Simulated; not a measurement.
# BGeC (quartet): wB97M-V, HSE06, B2PLYP, RPA-PBE over vertical spin and charge gaps and displaced geometries, cc-pVDZ

How well do these functionals follow the top wave-function level for BGeC (quartet) over vertical spin and charge gaps and displaced geometries?

Method: cc-pVDZ, all electrons in the functionals, frozen cores in the correlation of double hybrids and RPA; program: unnamed code, Gaussian basis.

The runs, in order: wB97M-V, HSE06, B2PLYP, RPA-PBE, at charge 0, quartet; charge 0, doublet; charge 0, sextet; charge 1, triplet; charge 1, quintet; displaced geometry v1; displaced geometry v2 (not every functional at every point).

29 further runs of the same task are left out: 14 that didn't finish, 15 set aside as unsound or not needed. Runs told in other sessions of the task aren't counted.

### Step 1. What is computed

The geometry is a PBE0/def2-TZVP stationary point (not a proven minimum). No spin-orbit coupling is included. The filled d shell of Ge may be among the frozen orbitals whatever the setting's name suggests.

3 atoms, charge 0, spin multiplicity 4.

Atoms are counted from 1 here; the program's logs count them from 0.

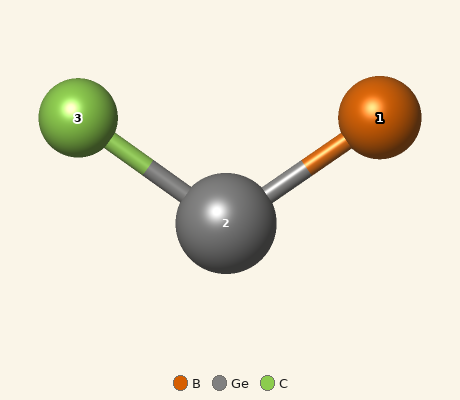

The geometry (boron orange, germanium grey, carbon green); atoms are numbered from 1 in the order of the file.

No dispersion term is added; wB97M-V holds VV10 nonlocal correlation. HSE06 is the plane-wave form.

The geometry shown and the zero of energy belong to the point charge 0, quartet. The yardstick, UCCSD(T), and other wave-function levels (R restricted, U unrestricted, valence and pair active spaces) come from earlier runs.

### Step 2. wB97M-V, charge 0, quartet

Contents of in.yaml:

```yaml
crystal:
  periodic: [false, false, false]
  atoms:
    - {symbol: B, position_ang: [0.000000, -0.942503, 1.578277]}
    - {symbol: Ge, position_ang: [0.000000, 0.265030, 0.028430]}
    - {symbol: C, position_ang: [0.000000, -0.754527, -1.592575]}
basis:
  gaussian: {orbitals: cc-pVDZ}
magnetization: {spin_polarized: true, initial_magnetization: 3}
hamiltonian: {xc: {name: wB97M-V}}
output: {orbitals: {seedname: orbitals}}
```

Launch:

```console
dft run in.yaml --threads 1 --pin off --events-out ev --progress --plain --max-ram 2393MiB
```

Output, shortened:

```text
Functional definition: wB97M-V
  name "wB97M-V"
  cite "Mardirossian & Head-Gordon, J. Chem. Phys. 144, 214110 (2016) doi:10.1063/1.4952647"
  cite "Becke, J. Chem. Phys. 107, 8554 (1997) doi:10.1063/1.475007"
  cite "Vydrov & Van Voorhis, J. Chem. Phys. 133, 244103 (2010) doi:10.1063/1.3521275"
  # Of w^i u^j: cxij and so on, Table III.
[...]
  gx(w, u) = 1 - cx + cx01*u + cx10*w
  gss(w, u) = css00 + css04*u^4 + css10*w + css20*w^2 + css43*w^4*u^3
  gos(w, u) = cos00 + cos10*w + (cos20 + cos21*u)*w^2 + (cos60 + cos61*u)*w^6
[...]
      + integral(e_c_pw_mod_opposite_spin*gos(b97_w_opposite, b97_u_opposite)) + vv10(b, c)
595 factors; integrals over basis functions are off by at most 6.9e-4 eV
166 factors; integrals over basis functions are off by at most 8.9e-6 eV
[...]
mean field -58216.71096360 eV, -2139.4246672084 hartree, gradient 5.9e-6 eV, S^2 3.787843; 5 other end points of the search recorded, 0 dependent functions left out
reference -58216.71099397 eV, -2139.4246683245 hartree; 23, 20 occupied and 32, 35 virtual orbitals, 595 factors
Total energy: -58216.71099397 eV, -2139.4246683245 hartree
```

Wall time 41 s (1 thread of Arm Neoverse V1, shared host).

From the report: ⟨S²⟩ of the determinant 3.788 (pure quartet: 3.75).

### Step 3. wB97M-V, charge 0, doublet

in.yaml, as its differences from that of step 2:

```diff
@@ -8,3 +8,3 @@
   gaussian: {orbitals: cc-pVDZ}
-magnetization: {spin_polarized: true, initial_magnetization: 3}
+magnetization: {spin_polarized: true, initial_magnetization: 1}
 hamiltonian: {xc: {name: wB97M-V}}
```

Launched as before.

Output, shortened:

```text
Functional definition: wB97M-V
  name "wB97M-V"
  cite "Mardirossian & Head-Gordon, J. Chem. Phys. 144, 214110 (2016) doi:10.1063/1.4952647"
  cite "Becke, J. Chem. Phys. 107, 8554 (1997) doi:10.1063/1.475007"
  cite "Vydrov & Van Voorhis, J. Chem. Phys. 133, 244103 (2010) doi:10.1063/1.3521275"
  # Of w^i u^j: cxij and so on, Table III.
[...]
  gx(w, u) = 1 - cx + cx01*u + cx10*w
  gss(w, u) = css00 + css04*u^4 + css10*w + css20*w^2 + css43*w^4*u^3
  gos(w, u) = cos00 + cos10*w + (cos20 + cos21*u)*w^2 + (cos60 + cos61*u)*w^6
[...]
      + integral(e_c_pw_mod_opposite_spin*gos(b97_w_opposite, b97_u_opposite)) + vv10(b, c)
595 factors; integrals over basis functions are off by at most 6.9e-4 eV
166 factors; integrals over basis functions are off by at most 8.9e-6 eV
[...]
mean field -58217.36692013 eV, -2139.4487731661 hartree, gradient 3.2e-6 eV, S^2 1.398727; 8 other end points of the search recorded, 0 dependent functions left out
reference -58217.36695083 eV, -2139.4487742944 hartree; 22, 21 occupied and 33, 34 virtual orbitals, 595 factors
Total energy: -58217.36695083 eV, -2139.4487742944 hartree
```

It took 57 s on 1 thread of Arm Neoverse V1, shared host.

From the report: ⟨S²⟩ of the determinant 1.399 (pure doublet: 0.75). The determinant of wB97M-V (⟨S²⟩ 1.40) is far from a pure spin state, so its energy mixes those of several spin states; that is harmless only where they are near-degenerate.

From charge 0, quartet: -63.3 kJ/mol.

### Step 4. wB97M-V, charge 0, sextet

in.yaml, as its differences from that of step 3:

```diff
@@ -8,4 +8,4 @@
   gaussian: {orbitals: cc-pVDZ}
-magnetization: {spin_polarized: true, initial_magnetization: 1}
+magnetization: {spin_polarized: true, initial_magnetization: 5}
 hamiltonian: {xc: {name: wB97M-V}}
-output: {orbitals: {seedname: orbitals}}
+output: {forces: true, orbitals: {seedname: orbitals}}
```

The command is unchanged.

Output, shortened:

```text
Functional definition: wB97M-V
  name "wB97M-V"
  cite "Mardirossian & Head-Gordon, J. Chem. Phys. 144, 214110 (2016) doi:10.1063/1.4952647"
  cite "Becke, J. Chem. Phys. 107, 8554 (1997) doi:10.1063/1.475007"
  cite "Vydrov & Van Voorhis, J. Chem. Phys. 133, 244103 (2010) doi:10.1063/1.3521275"
  # Of w^i u^j: cxij and so on, Table III.
[...]
  gx(w, u) = 1 - cx + cx01*u + cx10*w
  gss(w, u) = css00 + css04*u^4 + css10*w + css20*w^2 + css43*w^4*u^3
  gos(w, u) = cos00 + cos10*w + (cos20 + cos21*u)*w^2 + (cos60 + cos61*u)*w^6
[...]
      + integral(e_c_pw_mod_opposite_spin*gos(b97_w_opposite, b97_u_opposite)) + vv10(b, c)
595 factors; integrals over basis functions are off by at most 6.9e-4 eV
166 factors; integrals over basis functions are off by at most 8.9e-6 eV
[...]
mean field -58216.17975787 eV, -2139.4051457578 hartree, gradient 4.3e-5 eV, S^2 8.760322; 3 other end points of the search recorded, 0 dependent functions left out
[...]
reference -58216.17978771 eV, -2139.4051468542 hartree; 24, 19 occupied and 31, 36 virtual orbitals, 595 factors
Total energy: -58216.17978771 eV, -2139.4051468542 hartree
Atom 0 at     0.000000    -0.942503     1.578277 Å, force    -0.000000    -0.721165     0.869915 eV/Å
Atom 1 at     0.000000     0.265030     0.028430 Å, force     0.000000     1.643244     0.530170 eV/Å
Atom 2 at     0.000000    -0.754527    -1.592575 Å, force     0.000000    -0.922079    -1.400086 eV/Å
Dipole moment:     0.000000     0.159217     0.173043 e Å
```

It took 17 s on 1 thread of Arm Neoverse V1, shared host.

From the report: ⟨S²⟩ of the determinant 8.760 (pure sextet: 8.75).

From charge 0, quartet: +51.3 kJ/mol.

### Step 5. wB97M-V, charge 1, triplet

in.yaml, as its differences from that of step 4:

```diff
@@ -8,4 +8,5 @@
   gaussian: {orbitals: cc-pVDZ}
-magnetization: {spin_polarized: true, initial_magnetization: 5}
+total_charge: 1
+magnetization: {spin_polarized: true, initial_magnetization: 2}
 hamiltonian: {xc: {name: wB97M-V}}
-output: {forces: true, orbitals: {seedname: orbitals}}
+output: {orbitals: {seedname: orbitals}}
```

Same command.

Output, shortened:

```text
Functional definition: wB97M-V
  name "wB97M-V"
  cite "Mardirossian & Head-Gordon, J. Chem. Phys. 144, 214110 (2016) doi:10.1063/1.4952647"
  cite "Becke, J. Chem. Phys. 107, 8554 (1997) doi:10.1063/1.475007"
  cite "Vydrov & Van Voorhis, J. Chem. Phys. 133, 244103 (2010) doi:10.1063/1.3521275"
  # Of w^i u^j: cxij and so on, Table III.
[...]
  gx(w, u) = 1 - cx + cx01*u + cx10*w
  gss(w, u) = css00 + css04*u^4 + css10*w + css20*w^2 + css43*w^4*u^3
  gos(w, u) = cos00 + cos10*w + (cos20 + cos21*u)*w^2 + (cos60 + cos61*u)*w^6
[...]
      + integral(e_c_pw_mod_opposite_spin*gos(b97_w_opposite, b97_u_opposite)) + vv10(b, c)
595 factors; integrals over basis functions are off by at most 6.9e-4 eV
166 factors; integrals over basis functions are off by at most 8.9e-6 eV
[...]
mean field -58208.53504754 eV, -2139.1242078350 hartree, gradient 4.0e-6 eV, S^2 2.694876; 7 other end points of the search recorded, 0 dependent functions left out
reference -58208.53507960 eV, -2139.1242090130 hartree; 22, 20 occupied and 33, 35 virtual orbitals, 595 factors
Total energy: -58208.53507960 eV, -2139.1242090130 hartree
```

It took 84 s on 1 thread of Arm Neoverse V1, shared host.

From the report: ⟨S²⟩ of the determinant 2.695 (pure triplet: 2.00). The determinant of wB97M-V (⟨S²⟩ 2.69) is far from a pure spin state, so its energy mixes those of several spin states; that is harmless only where they are near-degenerate.

From charge 0, quartet: +788.9 kJ/mol.

### Step 6. wB97M-V, charge 1, quintet

in.yaml, as its differences from that of step 5:

```diff
@@ -9,3 +9,3 @@
 total_charge: 1
-magnetization: {spin_polarized: true, initial_magnetization: 2}
+magnetization: {spin_polarized: true, initial_magnetization: 4}
 hamiltonian: {xc: {name: wB97M-V}}
```

Launched as before.

Output, shortened:

```text
Functional definition: wB97M-V
  name "wB97M-V"
  cite "Mardirossian & Head-Gordon, J. Chem. Phys. 144, 214110 (2016) doi:10.1063/1.4952647"
  cite "Becke, J. Chem. Phys. 107, 8554 (1997) doi:10.1063/1.475007"
  cite "Vydrov & Van Voorhis, J. Chem. Phys. 133, 244103 (2010) doi:10.1063/1.3521275"
  # Of w^i u^j: cxij and so on, Table III.
[...]
  gx(w, u) = 1 - cx + cx01*u + cx10*w
  gss(w, u) = css00 + css04*u^4 + css10*w + css20*w^2 + css43*w^4*u^3
  gos(w, u) = cos00 + cos10*w + (cos20 + cos21*u)*w^2 + (cos60 + cos61*u)*w^6
[...]
      + integral(e_c_pw_mod_opposite_spin*gos(b97_w_opposite, b97_u_opposite)) + vv10(b, c)
595 factors; integrals over basis functions are off by at most 6.9e-4 eV
166 factors; integrals over basis functions are off by at most 8.9e-6 eV
[...]
mean field -58208.17085538 eV, -2139.1108240198 hartree, gradient 7.4e-6 eV, S^2 6.107363; 5 other end points of the search recorded, 0 dependent functions left out
reference -58208.17088671 eV, -2139.1108251713 hartree; 23, 19 occupied and 32, 36 virtual orbitals, 595 factors
Total energy: -58208.17088671 eV, -2139.1108251713 hartree
```

It took 22 s on 1 thread of Arm Neoverse V1, shared host.

From the report: ⟨S²⟩ of the determinant 6.107 (pure quintet: 6.00).

From charge 0, quartet: +824.0 kJ/mol.

### Step 7. wB97M-V, displaced geometry v1

Contents of in.yaml:

```yaml
crystal:
  periodic: [false, false, false]
  atoms:
    - {symbol: B, position_ang: [-0.005296, -0.935651, 1.593529]}
    - {symbol: Ge, position_ang: [-0.006129, 0.255740, 0.032529]}
    - {symbol: C, position_ang: [0.041835, -0.704507, -1.631089]}
basis:
  gaussian: {orbitals: cc-pVDZ}
magnetization: {spin_polarized: true, initial_magnetization: 3}
hamiltonian: {xc: {name: wB97M-V}}
output: {forces: true, orbitals: {seedname: orbitals}}
```

The command is unchanged.

Output, shortened:

```text
Functional definition: wB97M-V
  name "wB97M-V"
  cite "Mardirossian & Head-Gordon, J. Chem. Phys. 144, 214110 (2016) doi:10.1063/1.4952647"
  cite "Becke, J. Chem. Phys. 107, 8554 (1997) doi:10.1063/1.475007"
  cite "Vydrov & Van Voorhis, J. Chem. Phys. 133, 244103 (2010) doi:10.1063/1.3521275"
  # Of w^i u^j: cxij and so on, Table III.
[...]
  gx(w, u) = 1 - cx + cx01*u + cx10*w
  gss(w, u) = css00 + css04*u^4 + css10*w + css20*w^2 + css43*w^4*u^3
  gos(w, u) = cos00 + cos10*w + (cos20 + cos21*u)*w^2 + (cos60 + cos61*u)*w^6
[...]
      + integral(e_c_pw_mod_opposite_spin*gos(b97_w_opposite, b97_u_opposite)) + vv10(b, c)
595 factors; integrals over basis functions are off by at most 7.0e-4 eV
166 factors; integrals over basis functions are off by at most 9.0e-6 eV
[...]
mean field -58216.70421198 eV, -2139.4244190907 hartree, gradient 4.7e-7 eV, S^2 3.788927; 6 other end points of the search recorded, 0 dependent functions left out
[...]
reference -58216.70424242 eV, -2139.4244202097 hartree; 23, 20 occupied and 32, 35 virtual orbitals, 595 factors
Total energy: -58216.70424242 eV, -2139.4244202097 hartree
Atom 0 at    -0.005296    -0.935651     1.593529 Å, force     0.002413    -0.228745     0.160499 eV/Å
Atom 1 at    -0.006129     0.255740     0.032529 Å, force    -0.002916     0.294787    -0.218805 eV/Å
Atom 2 at     0.041835    -0.704507    -1.631089 Å, force     0.000503    -0.066041     0.058305 eV/Å
Dipole moment:    -0.008855     0.158133     0.333058 e Å
```

Wall time 52 s (1 thread of Arm Neoverse V1, shared host).

From the report: ⟨S²⟩ of the determinant 3.789 (pure quartet: 3.75).

From charge 0, quartet: +0.7 kJ/mol.

### Step 8. wB97M-V, displaced geometry v2

Contents of in.yaml:

```yaml
crystal:
  periodic: [false, false, false]
  atoms:
    - {symbol: B, position_ang: [0.136562, -0.945849, 1.569026]}
    - {symbol: Ge, position_ang: [-0.028312, 0.270058, 0.030773]}
    - {symbol: C, position_ang: [0.048308, -0.781923, -1.598413]}
basis:
  gaussian: {orbitals: cc-pVDZ}
magnetization: {spin_polarized: true, initial_magnetization: 3}
hamiltonian: {xc: {name: wB97M-V}}
output: {forces: true, orbitals: {seedname: orbitals}}
```

Same command.

Output, shortened:

```text
Functional definition: wB97M-V
  name "wB97M-V"
  cite "Mardirossian & Head-Gordon, J. Chem. Phys. 144, 214110 (2016) doi:10.1063/1.4952647"
  cite "Becke, J. Chem. Phys. 107, 8554 (1997) doi:10.1063/1.475007"
  cite "Vydrov & Van Voorhis, J. Chem. Phys. 133, 244103 (2010) doi:10.1063/1.3521275"
  # Of w^i u^j: cxij and so on, Table III.
[...]
  gx(w, u) = 1 - cx + cx01*u + cx10*w
  gss(w, u) = css00 + css04*u^4 + css10*w + css20*w^2 + css43*w^4*u^3
  gos(w, u) = cos00 + cos10*w + (cos20 + cos21*u)*w^2 + (cos60 + cos61*u)*w^6
[...]
      + integral(e_c_pw_mod_opposite_spin*gos(b97_w_opposite, b97_u_opposite)) + vv10(b, c)
595 factors; integrals over basis functions are off by at most 7.0e-4 eV
166 factors; integrals over basis functions are off by at most 9.6e-6 eV
[...]
mean field -58216.71443312 eV, -2139.4247947109 hartree, gradient 8.9e-7 eV, S^2 3.784702; 5 other end points of the search recorded, 0 dependent functions left out
[...]
reference -58216.71446349 eV, -2139.4247958270 hartree; 23, 20 occupied and 32, 35 virtual orbitals, 595 factors
Total energy: -58216.71446349 eV, -2139.4247958270 hartree
Atom 0 at     0.136562    -0.945849     1.569026 Å, force     0.024175    -0.197272     0.134153 eV/Å
Atom 1 at    -0.028312     0.270058     0.030773 Å, force    -0.024842     0.165570    -0.316650 eV/Å
Atom 2 at     0.048308    -0.781923    -1.598413 Å, force     0.000667     0.031701     0.182497 eV/Å
Dipole moment:    -0.012196     0.178068     0.310460 e Å
```

Run time: 36 s. Hardware: 1 thread of Arm Neoverse V1, shared host.

From the report: ⟨S²⟩ of the determinant 3.785 (pure quartet: 3.75).

From charge 0, quartet: -0.3 kJ/mol.

### Step 9. HSE06, charge 0, quartet

Contents of in.yaml:

```yaml
crystal:
  periodic: [false, false, false]
  atoms:
    - {symbol: B, position_ang: [0.000000, -0.942503, 1.578277]}
    - {symbol: Ge, position_ang: [0.000000, 0.265030, 0.028430]}
    - {symbol: C, position_ang: [0.000000, -0.754527, -1.592575]}
basis:
  gaussian: {orbitals: cc-pVDZ}
magnetization: {spin_polarized: true, initial_magnetization: 3}
hamiltonian: {xc: {name: HSE06}}
```

Launched as before.

Output, shortened:

```text
Functional definition: HSE06
  name "HSE06"
  cite "Heyd, Scuseria & Ernzerhof, J. Chem. Phys. 118, 8207 (2003) doi:10.1063/1.1564060"
  cite "Krukau, Vydrov, Izmaylov & Scuseria, J. Chem. Phys. 125, 224106 (2006) doi:10.1063/1.2404663"
  cite "Heyd & Scuseria, J. Chem. Phys. 120, 7274 (2004) doi:10.1063/1.1668634"
  cite "Ernzerhof & Perdew, J. Chem. Phys. 109, 3313 (1998) doi:10.1063/1.476928"
  cite "Perdew, Burke & Ernzerhof, Phys. Rev. Lett. 77, 3865 (1996) doi:10.1103/PhysRevLett.77.3865"
  parent pbe
[...]
  # The whole range is PBE's own exchange, as in plane waves. The composition of these papers is wPBEh.
[...]
595 factors; integrals over basis functions are off by at most 6.9e-4 eV
51 factors; integrals over basis functions are off by at most 6.7e-7 eV
[...]
mean field -58211.25376110 eV, -2139.2241187154 hartree, gradient 6.1e-6 eV, S^2 3.870765; 7 other end points of the search recorded, 0 dependent functions left out
reference -58211.25378814 eV, -2139.2241197091 hartree; 23, 20 occupied and 32, 35 virtual orbitals, 595 factors
Total energy: -58211.25378814 eV, -2139.2241197091 hartree
```

Run time: 12 s. Hardware: 1 thread of Arm Neoverse V1, shared host.

From the report: ⟨S²⟩ of the determinant 3.871 (pure quartet: 3.75).

### Step 10. HSE06, displaced geometry v2

Contents of in.yaml:

```yaml
crystal:
  periodic: [false, false, false]
  atoms:
    - {symbol: B, position_ang: [0.136562, -0.945849, 1.569026]}
    - {symbol: Ge, position_ang: [-0.028312, 0.270058, 0.030773]}
    - {symbol: C, position_ang: [0.048308, -0.781923, -1.598413]}
basis:
  gaussian: {orbitals: cc-pVDZ}
magnetization: {spin_polarized: true, initial_magnetization: 3}
hamiltonian: {xc: {name: HSE06}}
```

Same command.

Output, shortened:

```text
Functional definition: HSE06
  name "HSE06"
  cite "Heyd, Scuseria & Ernzerhof, J. Chem. Phys. 118, 8207 (2003) doi:10.1063/1.1564060"
  cite "Krukau, Vydrov, Izmaylov & Scuseria, J. Chem. Phys. 125, 224106 (2006) doi:10.1063/1.2404663"
  cite "Heyd & Scuseria, J. Chem. Phys. 120, 7274 (2004) doi:10.1063/1.1668634"
  cite "Ernzerhof & Perdew, J. Chem. Phys. 109, 3313 (1998) doi:10.1063/1.476928"
  cite "Perdew, Burke & Ernzerhof, Phys. Rev. Lett. 77, 3865 (1996) doi:10.1103/PhysRevLett.77.3865"
  parent pbe
[...]
  # The whole range is PBE's own exchange, as in plane waves. The composition of these papers is wPBEh.
[...]
595 factors; integrals over basis functions are off by at most 7.0e-4 eV
51 factors; integrals over basis functions are off by at most 7.6e-7 eV
[...]
mean field -58211.25276488 eV, -2139.2240821050 hartree, gradient 8.8e-6 eV, S^2 3.871310; 8 other end points of the search recorded, 0 dependent functions left out
reference -58211.25279196 eV, -2139.2240831003 hartree; 23, 20 occupied and 32, 35 virtual orbitals, 595 factors
Total energy: -58211.25279196 eV, -2139.2240831003 hartree
```

Run time: 10 s. Hardware: 1 thread of Arm Neoverse V1, shared host.

From the report: ⟨S²⟩ of the determinant 3.871 (pure quartet: 3.75).

From charge 0, quartet: +0.1 kJ/mol.

### Step 11. B2PLYP, charge 0, quartet

Contents of in.yaml:

```yaml
crystal:
  periodic: [false, false, false]
  atoms:
    - {symbol: B, position_ang: [0.000000, -0.942503, 1.578277]}
    - {symbol: Ge, position_ang: [0.000000, 0.265030, 0.028430]}
    - {symbol: C, position_ang: [0.000000, -0.754527, -1.592575]}
basis:
  gaussian: {orbitals: cc-pVDZ}
magnetization: {spin_polarized: true, initial_magnetization: 3}
hamiltonian: {xc: {name: B2PLYP}}
correlation: {electrons: outside_noble_gas}
```

The command is unchanged.

Output, shortened:

```text
Functional definition: B2PLYP
  name "B2PLYP"
  cite "Grimme, J. Chem. Phys. 124, 034108 (2006) doi:10.1063/1.2148954"
  cite "Becke, Phys. Rev. A 38, 3098 (1988) doi:10.1103/PhysRevA.38.3098"
  cite "Lee, Yang & Parr, Phys. Rev. B 37, 785 (1988) doi:10.1103/PhysRevB.37.785"
[...]
595 factors; integrals over basis functions are off by at most 6.9e-4 eV
[...]
mean field -58205.44474582 eV, -2139.0106413413 hartree, gradient 3.9e-6 eV, S^2 4.062652; 12 other end points of the search recorded, 0 dependent functions left out
16 core orbitals not correlated: weight in the atoms' cores, before any rotation towards them, 0.998 or more for the frozen orbitals, at most 0.001 for the correlated occupied ones
reference -58205.44485988 eV, -2139.0106455332 hartree; 7, 4 occupied and 32, 35 virtual orbitals, 595 factors
second order -7.05128985 eV of doubles, -0.00000000 eV of singles
Total energy: -58207.34870814 eV, -2139.0806106663 hartree
```

Run time: 26 s. Hardware: 1 thread of Arm Neoverse V1, shared host.

From the report: ⟨S²⟩ of the determinant 4.063 (pure quartet: 3.75).

### Step 12. B2PLYP, charge 0, doublet

in.yaml, as its differences from that of step 11:

```diff
@@ -8,3 +8,3 @@
   gaussian: {orbitals: cc-pVDZ}
-magnetization: {spin_polarized: true, initial_magnetization: 3}
+magnetization: {spin_polarized: true, initial_magnetization: 1}
 hamiltonian: {xc: {name: B2PLYP}}
```

Same command.

Output, shortened:

```text
Functional definition: B2PLYP
  name "B2PLYP"
  cite "Grimme, J. Chem. Phys. 124, 034108 (2006) doi:10.1063/1.2148954"
  cite "Becke, Phys. Rev. A 38, 3098 (1988) doi:10.1103/PhysRevA.38.3098"
  cite "Lee, Yang & Parr, Phys. Rev. B 37, 785 (1988) doi:10.1103/PhysRevB.37.785"
[...]
595 factors; integrals over basis functions are off by at most 6.9e-4 eV
[...]
mean field -58205.99981984 eV, -2139.0310399352 hartree, gradient 2.4e-6 eV, S^2 2.301654; 17 other end points of the search recorded, 0 dependent functions left out
16 core orbitals not correlated: weight in the atoms' cores, before any rotation towards them, 0.998 or more for the frozen orbitals, at most 0.001 for the correlated occupied ones
reference -58205.99993618 eV, -2139.0310442107 hartree; 6, 5 occupied and 33, 34 virtual orbitals, 595 factors
second order -7.12967635 eV of doubles, -0.00000000 eV of singles
Total energy: -58207.92494879 eV, -2139.1017871195 hartree
```

Run time: 34 s. Hardware: 1 thread of Arm Neoverse V1, shared host.

From the report: ⟨S²⟩ of the determinant 2.302 (pure doublet: 0.75). The determinant of B2PLYP (⟨S²⟩ 2.30) is far from a pure spin state, so its energy mixes those of several spin states; that is harmless only where they are near-degenerate.

From charge 0, quartet: -55.6 kJ/mol.

(Part 1 of 2 ends here.)
